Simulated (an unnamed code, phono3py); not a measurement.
# MgO (Periclase, Fm-3m): solver, mesh and scattering choices in phono3py, part 4 of 6

The second- and third-order constants of MgO (Periclase) come from an earlier supercell run; what does phono3py make of them?

Experimental results on record:
- thermal conductivity 60 W/m/K near room temperature (given in “Combining the AFLOW GIBBS and Elastic Libraries to efficiently and robustly screen thermo-mechanical properties of solids”, 2017, arXiv:1611.05714)
- thermal conductivity 60 W/m/K near room temperature (given in “Predicting the lattice thermal conductivity of solids by solving the Boltzmann transport equation: AFLOW - AAPL an automated, accurate and efficient framework”, 2017, arXiv:1611.05481)

The unnamed code and phono3py 4.10.0; DFT PBEsol, scalar-relativistic, plane waves, PAW; PAW set soft_1 (the session's first sound run).

So far, κ at 300 K (W/m/K): step 3 (relaxation-time solution) 52.9; step 11 (q-mesh of the transport sums 29×29×29) 52.9; step 13 (boundary mean free path 0.1 micrometre) 35.2; step 14 (boundary mean free path 0.3 micrometre) 42.3; step 15 (q-mesh of the transport sums 19×19×19, solver LBTE) 59.1.

The database entry behind the starting cell differs from later determinations by our own check (about 0.1 % long), so it need not match the best structure at ambient conditions.

**16. Adding coherences, third order supercell 3×3×3, supercell 6×6×6**

Level of this step: DFT PBEsol, scalar-relativistic, plane waves, PAW; PAW set soft_1; phono3py on the unnamed code's force constants (phono3py).

Close branches can carry heat by tunnelling between them, which the particle picture leaves out.

File phono3py.yaml:

```yaml
phono3py:
  version: "4.10.0"
  frequency_unit_conversion_factor: 15.633302
  symmetry_tolerance: 1.00000e-05

physical_unit:
  atomic_mass: "AMU"
  length: "angstrom"

space_group:
  type: "Fm-3m"
  number: 225
  Hall_symbol: "-F 4 2 3"

primitive_matrix:
- [  1.000000000000000,  0.000000000000000,  0.000000000000000 ]
- [  0.000000000000000,  1.000000000000000,  0.000000000000000 ]
- [  0.000000000000000,  0.000000000000000,  1.000000000000000 ]

supercell_matrix:
- [   3,   0,   0 ]
- [   0,   3,   0 ]
- [   0,   0,   3 ]

# [primitive_cell block left out]
unit_cell:
  lattice:
  - [     0.000000000000000,     2.107483129300000,     2.107483129300000 ] # a
  - [     2.107483129300000,     0.000000000000000,     2.107483129300000 ] # b
  - [     2.107483129300000,     2.107483129300000,     0.000000000000000 ] # c
  points:
  - symbol: Mg # 1
    coordinates: [  0.000000000000000,  0.000000000000000,  0.000000000000000 ]
    mass: 24.305000
    reduced_to: 1
  - symbol: O # 2
    coordinates: [  0.500000000000000,  0.500000000000000,  0.500000000000000 ]
    mass: 15.999000
    reduced_to: 2

# [supercell block left out]
phonon_supercell_matrix:
- [   6,   0,   0 ]
- [   0,   6,   0 ]
- [   0,   0,   6 ]

# [phonon_primitive_cell block left out]
# [phonon_supercell block left out]
nac:
  born_effective_charge:
  - # 1 (Mg)
    - [  1.980494446293857,  0.000000000000000,  0.000000000000000 ]
    - [  0.000000000000000,  1.980494446293857,  0.000000000000000 ]
    - [  0.000000000000000,  0.000000000000000,  1.980494446293856 ]
  - # 2 (O)
    - [ -1.980494446293857,  0.000000000000000,  0.000000000000000 ]
    - [  0.000000000000000, -1.980494446293857,  0.000000000000000 ]
    - [  0.000000000000000,  0.000000000000000, -1.980494446293856 ]
  dielectric_constant:
    - [  3.245085436946111,  0.000000000000000,  0.000000000000000 ]
    - [  0.000000000000000,  3.245085436946111,  0.000000000000000 ]
    - [  0.000000000000000,  0.000000000000000,  3.245085436946111 ]
  unit_conversion_factor: 14.399645
```

Launch:

```bash
> phono3py phono3py.yaml --mesh 25 25 25 --br --isotope --tt smm19 --ts 100 150 200 300 400 500 600 800
```

What it wrote:

```text
[banner, memory and clock lines left out]
Rust backend (phonors) using rayon (8 threads).
Running in phono3py.load mode.
Spglib version 2.8.0
----------------------------- General settings -----------------------------
Run mode: conductivity-RTA
HDF5 data compression filter: gzip
Crystal structure was read from "phono3py.yaml".
Supercell (dim): [3 3 3]
Phonon supercell (dim-fc2): [6 6 6]
Primitive matrix:
  [1. 0. 0.]
  [0. 1. 0.]
  [0. 0. 1.]
Spacegroup: Fm-3m (225)
Use -v option to watch primitive cell, unit cell, and supercell structures.
NAC parameters were read from "phono3py.yaml".
fc3 was read from "fc3.hdf5".
fc2 was read from "fc2.hdf5".
----------------------------- Force constants ------------------------------
Max drift of fc3: 0.00000100 (yxx) 0.00000100 (yxx) 0.00000100 (yxx)
Max drift of fc2: 0.00001800 (yy) 0.00001800 (yy)
--------------------------- Calculation settings ---------------------------
Non-analytical term correction (NAC): True
NAC unit conversion factor:  14.39964
BZ integration: Tetrahedron-method
Temperature:  100.0  150.0  200.0  300.0  400.0 ... 800.0
Cutoff frequency: 0.01
Mesh sampling: [ 25 25 25 ]
Generating grid system ... [ 25 25 25 ]
fc3-r2q-transformation over three atoms: True
Optional transport type: SMM19
========================== Warning ==========================
 Phonon frequency of band index 1 at Gamma is calculated to be 0.010153.
 But this frequency is forced to be zero.
========================== Warning ==========================
 Phonon frequency of band index 2 at Gamma is calculated to be 0.010153.
 But this frequency is forced to be zero.
========================== Warning ==========================
 Phonon frequency of band index 3 at Gamma is calculated to be 0.010153.
 But this frequency is forced to be zero.
--------------------------- Phonon calculations ----------------------------
  PRB 50, 13035(R) (1994), PRB 55, 10355 (1997)
  G-cutoff distance: 1.56, Number of G-points: 307, Lambda: 0.29
Running harmonic phonon calculations...
-------------------- Lattice thermal conductivity (RTA) --------------------
Running heat capacity calculations...
Running velocity calculations...
Running isotope scattering calculations with tetrahedron method...
======================= Grid point 0 (1/455) =======================
q-point: ( 0.00  0.00  0.00)
Boundary mean free path (millimeter): 1000.000
Mass variance parameters: 7.40e-04 3.36e-05
Number of triplets: 455
Frequency     group velocity (x, y, z)     |gv|
   0.010   (   0.000    0.000    0.000)    0.000
   0.010   (   0.000    0.000    0.000)    0.000
   0.010   (   0.000    0.000    0.000)    0.000
  11.607   (   0.000    0.000    0.000)    0.000
  11.607   (   0.000    0.000    0.000)    0.000
  11.607   (   0.000    0.000    0.000)    0.000
======================= Grid point 1 (2/455) =======================
q-point: ( 0.04  0.00  0.00)
Boundary mean free path (millimeter): 1000.000
Mass variance parameters: 7.40e-04 3.36e-05
Number of triplets: 1469
Frequency     group velocity (x, y, z)     |gv|
   0.934   ( -32.640   32.640   32.640)   56.535
   0.934   ( -32.640   32.640   32.640)   56.535
   1.626   ( -56.917   56.917   56.917)   98.584
  11.600   (   0.483   -0.483   -0.483)    0.836
  11.600   (   0.483   -0.483   -0.483)    0.836
  20.728   (   1.722   -1.722   -1.722)    2.983
[452 grid points left out]
======================= Grid point 4107 (455/455) =======================
q-point: ( 0.72  0.48  0.24)
Boundary mean free path (millimeter): 1000.000
Mass variance parameters: 7.40e-04 3.36e-05
Number of triplets: 4069
Frequency     group velocity (x, y, z)     |gv|
  10.117   (   0.000    1.060   17.491)   17.523
  10.921   (  -0.000   24.139    2.145)   24.235
  11.246   (   0.000  -19.327  -18.169)   26.526
  12.889   (   0.000   -1.488    7.499)    7.645
  14.487   (  -0.000   19.943    1.824)   20.026
  14.711   (   0.000  -19.555   -5.344)   20.272
=================== End of collection of collisions ===================
----------- Thermal conductivity (W/m-k) with tetrahedron method -----------
#          T(K)        xx         yy         zz         yz         xz         xy
K_intra   100.0     220.626    220.626    220.626     -0.000     -0.000      0.000
K_intra   150.0     108.499    108.499    108.499     -0.000     -0.000      0.000
K_intra   200.0      77.621     77.621     77.621     -0.000     -0.000      0.000
K_intra   300.0      52.858     52.858     52.858     -0.000     -0.000      0.000
K_intra   400.0      40.838     40.838     40.838     -0.000     -0.000      0.000
K_intra   500.0      33.397     33.397     33.397     -0.000     -0.000      0.000
K_intra   600.0      28.281     28.281     28.281     -0.000     -0.000      0.000
K_intra   800.0      21.668     21.668     21.668     -0.000     -0.000      0.000

K_inter   100.0       0.220      0.220      0.220     -0.000      0.000      0.000
K_inter   150.0       0.127      0.127      0.127     -0.000      0.000      0.000
K_inter   200.0       0.141      0.141      0.141     -0.000      0.000      0.000
K_inter   300.0       0.188      0.188      0.188     -0.000     -0.000      0.000
K_inter   400.0       0.230      0.230      0.230     -0.000     -0.000      0.000
K_inter   500.0       0.266      0.266      0.266     -0.000     -0.000      0.000
K_inter   600.0       0.297      0.297      0.297     -0.000     -0.000      0.000
K_inter   800.0       0.350      0.350      0.350     -0.000     -0.000      0.000

K_TOT     100.0     220.846    220.846    220.846     -0.000     -0.000      0.000
K_TOT     150.0     108.626    108.626    108.626     -0.000     -0.000      0.000
K_TOT     200.0      77.762     77.762     77.762     -0.000     -0.000      0.000
K_TOT     300.0      53.046     53.046     53.046     -0.000     -0.000      0.000
K_TOT     400.0      41.068     41.068     41.068     -0.000     -0.000      0.000
K_TOT     500.0      33.662     33.662     33.662     -0.000     -0.000      0.000
K_TOT     600.0      28.577     28.577     28.577     -0.000     -0.000      0.000
K_TOT     800.0      22.018     22.018     22.018     -0.000     -0.000      0.000

Thermal conductivity related properties were written into
"kappa-m252525.hdf5".
Summary of calculation was written in "phono3py.yaml".
```

Run time: 2.6 min. Hardware: 8 threads of AMD EPYC 7R43, shared host; peak memory 0.13 GiB; 19 min of CPU time.

Numbers from this step:

```yaml
kappa_at_300_k: 53.05 W/m/K
kappa_xx_yy_zz_at_300_k: 53.05, 53.05, 53.05 W/m/K
```

W/m/K. Kappa, by row:

| T (K) | xx | yy | zz | yz | xz | xy | intra mean | inter mean |
| --- | --- | --- | --- | --- | --- | --- | --- | --- |
| 100 | 220.8 | 220.8 | 220.8 | 0 | 0 | 0 | 220.6 | 0.2197 |
| 150 | 108.6 | 108.6 | 108.6 | 0 | 0 | 0 | 108.5 | 0.1267 |
| 200 | 77.76 | 77.76 | 77.76 | 0 | 0 | 0 | 77.62 | 0.1408 |
| 300 | 53.05 | 53.05 | 53.05 | 0 | 0 | 0 | 52.86 | 0.1881 |
| 400 | 41.07 | 41.07 | 41.07 | 0 | 0 | 0 | 40.84 | 0.23 |
| 500 | 33.66 | 33.66 | 33.66 | 0 | 0 | 0 | 33.4 | 0.2655 |
| 600 | 28.58 | 28.58 | 28.58 | 0 | 0 | 0 | 28.28 | 0.2966 |
| 800 | 22.02 | 22.02 | 22.02 | 0 | 0 | 0 | 21.67 | 0.3497 |

κ at 300 K goes from 52.9 in the base run to 53.0 W/(m K).

**17. Gaussian smearing, third order supercell 3×3×3, supercell 6×6×6**

A Gaussian replaces the tetrahedron method for energy conservation; its width must match the mesh.

phono3py.yaml is that of step 16.

Launch:

```bash
> phono3py phono3py.yaml --mesh 25 25 25 --br --isotope --sigma 0.01 --ts 100 300 600
```

What it wrote:

```text
[banner, memory and clock lines left out]
Rust backend (phonors) using rayon (8 threads).
Running in phono3py.load mode.
Spglib version 2.8.0
----------------------------- General settings -----------------------------
Run mode: conductivity-RTA
HDF5 data compression filter: gzip
Crystal structure was read from "phono3py.yaml".
Supercell (dim): [3 3 3]
Phonon supercell (dim-fc2): [6 6 6]
Primitive matrix:
  [1. 0. 0.]
  [0. 1. 0.]
  [0. 0. 1.]
Spacegroup: Fm-3m (225)
Use -v option to watch primitive cell, unit cell, and supercell structures.
NAC parameters were read from "phono3py.yaml".
fc3 was read from "fc3.hdf5".
fc2 was read from "fc2.hdf5".
----------------------------- Force constants ------------------------------
Max drift of fc3: 0.00000100 (yxx) 0.00000100 (yxx) 0.00000100 (yxx)
Max drift of fc2: 0.00001800 (yy) 0.00001800 (yy)
--------------------------- Calculation settings ---------------------------
Non-analytical term correction (NAC): True
NAC unit conversion factor:  14.39964
BZ integration: Smearing=0.01
Temperature:  100.0  300.0  600.0
Cutoff frequency: 0.01
Mesh sampling: [ 25 25 25 ]
Generating grid system ... [ 25 25 25 ]
fc3-r2q-transformation over three atoms: True
========================== Warning ==========================
 Phonon frequency of band index 1 at Gamma is calculated to be 0.010153.
 But this frequency is forced to be zero.
========================== Warning ==========================
 Phonon frequency of band index 2 at Gamma is calculated to be 0.010153.
 But this frequency is forced to be zero.
========================== Warning ==========================
 Phonon frequency of band index 3 at Gamma is calculated to be 0.010153.
 But this frequency is forced to be zero.
--------------------------- Phonon calculations ----------------------------
  PRB 50, 13035(R) (1994), PRB 55, 10355 (1997)
  G-cutoff distance: 1.56, Number of G-points: 307, Lambda: 0.29
Running harmonic phonon calculations...
-------------------- Lattice thermal conductivity (RTA) --------------------
Running heat capacity calculations...
Running velocity calculations...
Running isotope scattering calculations sigma=0.01...
======================= Grid point 0 (1/455) =======================
q-point: ( 0.00  0.00  0.00)
Boundary mean free path (millimeter): 1000.000
Mass variance parameters: 7.40e-04 3.36e-05
Number of triplets: 455
Frequency     group velocity (x, y, z)     |gv|
   0.010   (   0.000    0.000    0.000)    0.000
   0.010   (   0.000    0.000    0.000)    0.000
   0.010   (   0.000    0.000    0.000)    0.000
  11.607   (   0.000    0.000    0.000)    0.000
  11.607   (   0.000    0.000    0.000)    0.000
  11.607   (   0.000    0.000    0.000)    0.000
======================= Grid point 1 (2/455) =======================
q-point: ( 0.04  0.00  0.00)
Boundary mean free path (millimeter): 1000.000
Mass variance parameters: 7.40e-04 3.36e-05
Number of triplets: 1469
Frequency     group velocity (x, y, z)     |gv|
   0.934   ( -32.640   32.640   32.640)   56.535
   0.934   ( -32.640   32.640   32.640)   56.535
   1.626   ( -56.917   56.917   56.917)   98.584
  11.600   (   0.483   -0.483   -0.483)    0.836
  11.600   (   0.483   -0.483   -0.483)    0.836
  20.728   (   1.722   -1.722   -1.722)    2.983
[452 grid points left out]
======================= Grid point 4107 (455/455) =======================
q-point: ( 0.72  0.48  0.24)
Boundary mean free path (millimeter): 1000.000
Mass variance parameters: 7.40e-04 3.36e-05
Number of triplets: 4069
Frequency     group velocity (x, y, z)     |gv|
  10.117   (   0.000    1.060   17.491)   17.523
  10.921   (  -0.000   24.139    2.145)   24.235
  11.246   (   0.000  -19.327  -18.169)   26.526
  12.889   (   0.000   -1.488    7.499)    7.645
  14.487   (  -0.000   19.943    1.824)   20.026
  14.711   (   0.000  -19.555   -5.344)   20.272
=================== End of collection of collisions ===================
----------- Thermal conductivity (W/m-k) for sigma=0.01 -----------
#  T(K)        xx         yy         zz         yz         xz         xy
  100.0     218.920    218.920    218.920     -0.000     -0.000      0.000
  300.0      53.741     53.741     53.741     -0.000     -0.000      0.000
  600.0      28.960     28.960     28.960     -0.000     -0.000      0.000

Thermal conductivity related properties and sigma 0.01
were written into "kappa-m252525-s0.01.hdf5".
Summary of calculation was written in "phono3py.yaml".
```

Elapsed: 2.4 min, on 8 threads; peak memory 0.14 GiB.

Numbers from this step:

| Quantity | Value |
| --- | --- |
| κ at 300 K | 53.74 W/m/K |
| κ xx, yy, zz at 300 K | 53.74, 53.74, 53.74 W/m/K |

W/m/K. Kappa, by row:

| T (K) | xx | yy | zz | yz | xz | xy |
| --- | --- | --- | --- | --- | --- | --- |
| 100 | 218.9 | 218.9 | 218.9 | 0 | 0 | 0 |
| 300 | 53.74 | 53.74 | 53.74 | 0 | 0 | 0 |
| 600 | 28.96 | 28.96 | 28.96 | 0 | 0 | 0 |

With a width of 0.01 THz κ at 300 K is 53.7 W/(m K), +1.7 % from the tetrahedron value.

**18. Gaussian smearing, third order supercell 3×3×3, supercell 6×6×6 (run 2)**

A Gaussian replaces the tetrahedron method for energy conservation; its width must match the mesh.

phono3py.yaml is that of step 17.

Launch:

```bash
> phono3py phono3py.yaml --mesh 25 25 25 --br --isotope --sigma 0.03 --ts 100 300 600
```

What it wrote:

```text
[banner, memory and clock lines left out]
Rust backend (phonors) using rayon (8 threads).
Running in phono3py.load mode.
Spglib version 2.8.0
----------------------------- General settings -----------------------------
Run mode: conductivity-RTA
HDF5 data compression filter: gzip
Crystal structure was read from "phono3py.yaml".
Supercell (dim): [3 3 3]
Phonon supercell (dim-fc2): [6 6 6]
Primitive matrix:
  [1. 0. 0.]
  [0. 1. 0.]
  [0. 0. 1.]
Spacegroup: Fm-3m (225)
Use -v option to watch primitive cell, unit cell, and supercell structures.
[...]
14.487   (  -0.000   19.943    1.824)   20.026
  14.711   (   0.000  -19.555   -5.344)   20.272
=================== End of collection of collisions ===================
----------- Thermal conductivity (W/m-k) for sigma=0.03 -----------
#  T(K)        xx         yy         zz         yz         xz         xy
  100.0     216.216    216.216    216.216     -0.000     -0.000      0.000
  300.0      52.909     52.909     52.909     -0.000     -0.000      0.000
  600.0      28.363     28.363     28.363     -0.000     -0.000      0.000

Thermal conductivity related properties and sigma 0.03
were written into "kappa-m252525-s0.03.hdf5".
Summary of calculation was written in "phono3py.yaml".
```

The job ended after 2.4 min (8 threads; peak memory 0.14 GiB; 18 min of CPU time).

This step gave:

- κ at 300 K: 52.91 W/m/K
- κ xx, yy, zz at 300 K: 52.91, 52.91, 52.91 W/m/K

W/m/K. Kappa, by row:

| T (K) | xx | yy | zz | yz | xz | xy |
| --- | --- | --- | --- | --- | --- | --- |
| 100 | 216.2 | 216.2 | 216.2 | 0 | 0 | 0 |
| 300 | 52.91 | 52.91 | 52.91 | 0 | 0 | 0 |
| 600 | 28.36 | 28.36 | 28.36 | 0 | 0 | 0 |

With a width of 0.03 THz κ at 300 K is 52.9 W/(m K), +0.1 % from the tetrahedron value.

**19. Two-phonon phase space, third order supercell 3×3×3, supercell 6×6×6**

The two-phonon density of states counts the channels open to a mode, without matrix elements.

phono3py.yaml is that of step 18.

Launch:

```bash
> phono3py phono3py.yaml --mesh 29 29 29 --jdos --gp 0 --num-freq-points 80
```

What it wrote:

```text
[banner, memory and clock lines left out]
Rust backend (phonors) using rayon (8 threads).
Running in phono3py.load mode.
Spglib version 2.8.0
----------------------------- General settings -----------------------------
Run mode: jdos
HDF5 data compression filter: gzip
Crystal structure was read from "phono3py.yaml".
Supercell (dim): [3 3 3]
Phonon supercell (dim-fc2): [6 6 6]
Primitive matrix:
  [1. 0. 0.]
  [0. 1. 0.]
  [0. 0. 1.]
Spacegroup: Fm-3m (225)
Use -v option to watch primitive cell, unit cell, and supercell structures.
NAC parameters were read from "phono3py.yaml".
fc3 was read from "fc3.hdf5".
fc2 was read from "fc2.hdf5".
----------------------------- Force constants ------------------------------
Max drift of fc3: 0.00000100 (yxx) 0.00000100 (yxx) 0.00000100 (yxx)
Max drift of fc2: 0.00001800 (yy) 0.00001800 (yy)
--------------------------- Calculation settings ---------------------------
Non-analytical term correction (NAC): True
NAC unit conversion factor:  14.39964
BZ integration: Tetrahedron-method
Cutoff frequency: 0.01
Number of frequency sampling points: 80
Mesh sampling: [ 29 29 29 ]
Generating grid system ... [ 29 29 29 ]
  PRB 50, 13035(R) (1994), PRB 55, 10355 (1997)
  G-cutoff distance: 1.56, Number of G-points: 307, Lambda: 0.29
--------------------------------- Joint DOS ---------------------------------
Running harmonic phonon calculations...
======================= Grid point 0 (1/1) =======================
q-point: ( 0.00  0.00  0.00)
Number of triplets: 680
Frequency
   0.010
   0.010
   0.010
  11.607
  11.607
  11.607
Tetrahedron method is used.
Calculations at 80 frequency points are divided into 8 batches.
1/8: [ 1  2  3  4  5  6  7  8  9 10]
2/8: [11 12 13 14 15 16 17 18 19 20]
3/8: [21 22 23 24 25 26 27 28 29 30]
4/8: [31 32 33 34 35 36 37 38 39 40]
5/8: [41 42 43 44 45 46 47 48 49 50]
6/8: [51 52 53 54 55 56 57 58 59 60]
7/8: [61 62 63 64 65 66 67 68 69 70]
8/8: [71 72 73 74 75 76 77 78 79 80]
JDOS is written into "jdos-m292929-g0.dat".
```

The job ended after 6.1 s (8 threads; peak memory 0.16 GiB; 8.5 s of CPU time).

The joint density of states at Gamma has structure finer than the step of the table below, so its rows give means over 2.5 THz, whole bins alone (the curve runs from 0 to 41.7 THz). Peaks (THz: height): absorption class 1.06: 4.77, 3.17: 5.32; decay class 24.79: 4.96, 25.85: 4.73, 29.54: 2.08.

Table of joint density of states at Gamma by frequency; means over each step:

| frequency (THz) | absorption class (1/THz) | decay class (1/THz) |
| --- | --- | --- |
| 2.5 | 4.12 | 0.00551 |
| 5.0 | 3.29 | 0.0230 |
| 7.5 | 1.48 | 0.0556 |
| 10.0 | 0.478 | 0.111 |
| 12.5 | 0.218 | 0.222 |
| 15.0 | 0.110 | 0.584 |
| 17.5 | 0.0402 | 1.41 |
| 20.0 | 0.00419 | 2.21 |
| 22.5 | 0 | 2.73 |
| 25.0 | 0 | 3.71 |
| 27.5 | 0 | 1.64 |
| 30.0 | 0 | 1.34 |
| 32.5 | 0 | 0.352 |
| 35.0 | 0 | 0.0861 |
| 37.5 | 0 | 0.0587 |
| 40.0 | 0 | 0.0330 |

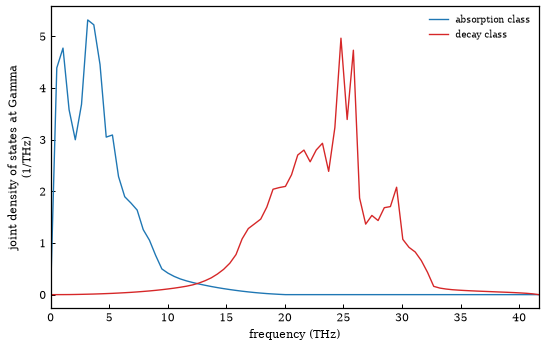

Joint density of states at Gamma, plotted against frequency.

(Part 4 of 6 ends here.)

[Logs are printed without paths, hosts, clocks, repeated set-up lines and the standing remarks that a program may print on its own settings, such as how far it seeks lower states.]

[Hosts, paths, dates, database ids (printed as entryN), source tags and the programs' standing remarks are cut or masked in the printed files.]

[A step with changed settings may run another functional than the one named; its input shows which.]
